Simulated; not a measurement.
# Sr₂MgReO₆ seen along its three axes

Sr₂MgReO₆ in the tetragonal space group I4/m, with a = 5.559 Å and c = 7.963 Å. Cell and atoms were relaxed with PBE with D3(BJ) dispersion.

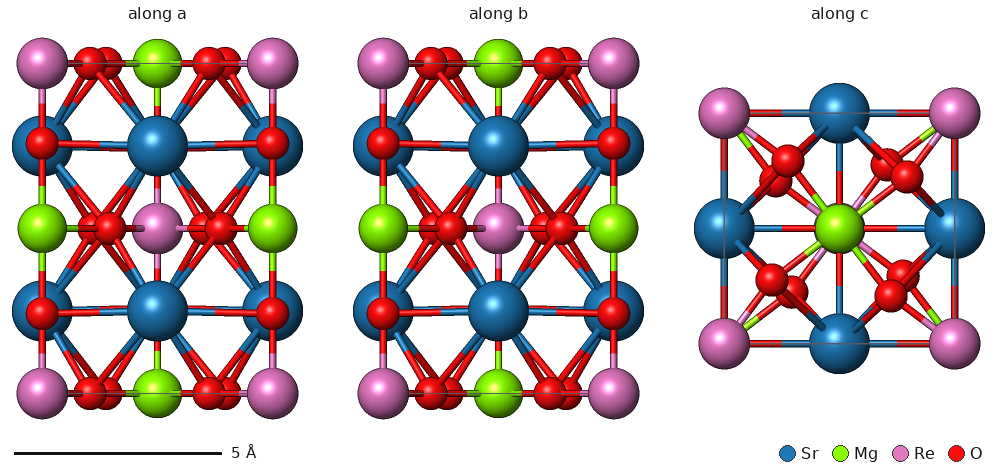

Down c the outline of the cell is a square, 5.56 Å on a side. The other two views show the cell's height c = 7.96 Å.

Atoms that lie behind one another merge in such a view: the 45 balls drawn show at 30 places down a, 30 places down b and 17 places down c.

Cost of the run (cell relaxation, PBE+D3(BJ), spin-polarised, Sr2MgReO6, 10 atoms, k-mesh 8×8×8, cutoff 420 eV): 66 s of wall time on 8 threads of Arm Neoverse V2, shared host.
